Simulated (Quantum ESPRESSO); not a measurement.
# The band structure of MoS₂

Two layers of MoS₂, a = 3.169 Å in the plane. The plot shows bands taken from a PBE calculation by Quantum ESPRESSO (a plane-wave cutoff of 544 eV and 12 × 12 × 1 k-points). Dots are the computed points. Zero is the top of the valence band.

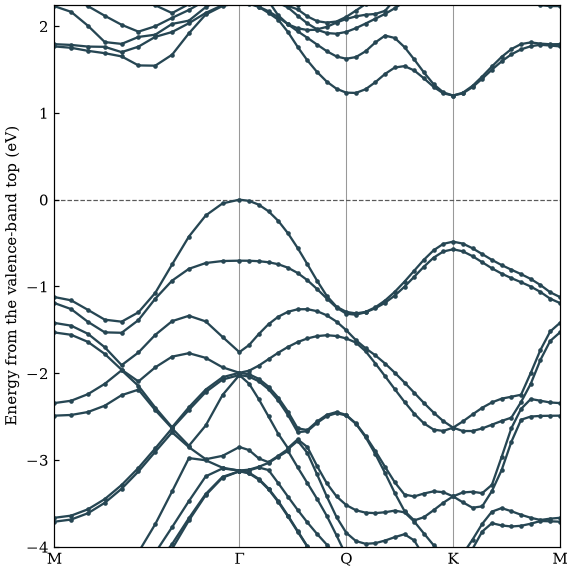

## Questions

1. Where on the path does the valence band peak?
2. Where does the lowest empty state lie?
3. Is the gap on this path direct, and how large is it?

## Answers

1. At Γ.
2. At K.
3. Indirect, 1.20 eV; the smallest vertical gap is 1.68 eV.

Gaps from PBE tend to fall short of measured ones, often by a third or more. The run leaves out spin–orbit coupling, which splits some of these bands by up to a few tenths of an eV.

Measured cost of this study's runs, whether or not they are used above (Quantum ESPRESSO's pw.x, PBE+D3(BJ), MoS2, 6 atoms, cutoff 544.2 eV), all on 4 MPI ranks of Intel Xeon 6975P-C (Granite Rapids), shared host:

| run | k-mesh | wall time |
| --- | --- | --- |
| SCF | 12×12×1 | 30 s |
| bands at fixed density | – | 31 s |

Each time is that of one step. Some steps read the files of earlier runs, which need not all be listed here.

[This study's Quantum ESPRESSO runs used version 7.5.]
